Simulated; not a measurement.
# 1T-CdBr₂ bilayer: valence photoemission at four photon energies

1T-CdBr₂ bilayer, with a = 3.843 Å in the plane. An LDA calculation by the program (a plane-wave cutoff of 420 eV and 12 × 12 × 1 k-points). Each shell's density of states is weighted with its atomic cross section and its angular factor (unpolarised light, analyser at 60°) and broadened (Gaussian of 0.45 eV, Lorentzian of 0.2 eV growing by 0.05 eV per eV of depth). Atoms further below the surface count less.

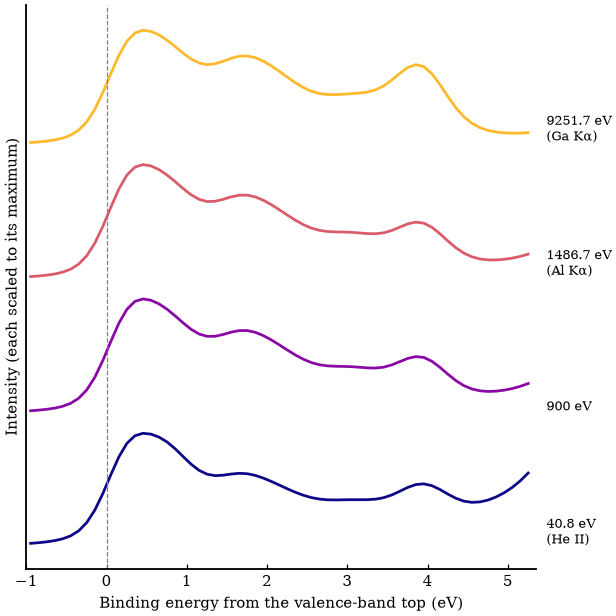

Shares of the plotted intensity:

| photon energy | Br 4p (%) | Cd 4d (%) | Cd 5s (%) |
| --- | --- | --- | --- |
| 40.8 eV (He II) | 50 | 49 | 0 |
| 900 eV | 76 | 21 | 1 |
| 1486.7 eV (Al Kα) | 79 | 17 | 2 |
| 9251.7 eV (Ga Kα) | 81 | 6 | 7 |

The strongest peak in the plot stays near 0.5 eV at every photon energy. Br 4p gives 50 % of the plotted intensity at 40.8 eV and 81 % at 9251.7 eV. Other strong lines lie outside the plot: Cd 4d at 7.0 eV and Br 4s at 13.7 eV (with 900, 1486.7 and 9251.7 eV photons). Measured levels of such inner shells lie deeper. Spin–orbit coupling, left out here, splits the Cd 4d line. With the lifetime broadening chosen here, their tails reach into the plot and count in the shares.

Kohn–Sham levels stand in for ionisation energies here, which is an approximation.

Measured cost: 25 s on 4 threads of Arm Neoverse V1, shared host (SCF, states at listed k-points, fields at the nuclei and DOS, LDA, CdBr2, 6 atoms, k-mesh 12×12×1, cutoff 420 eV).
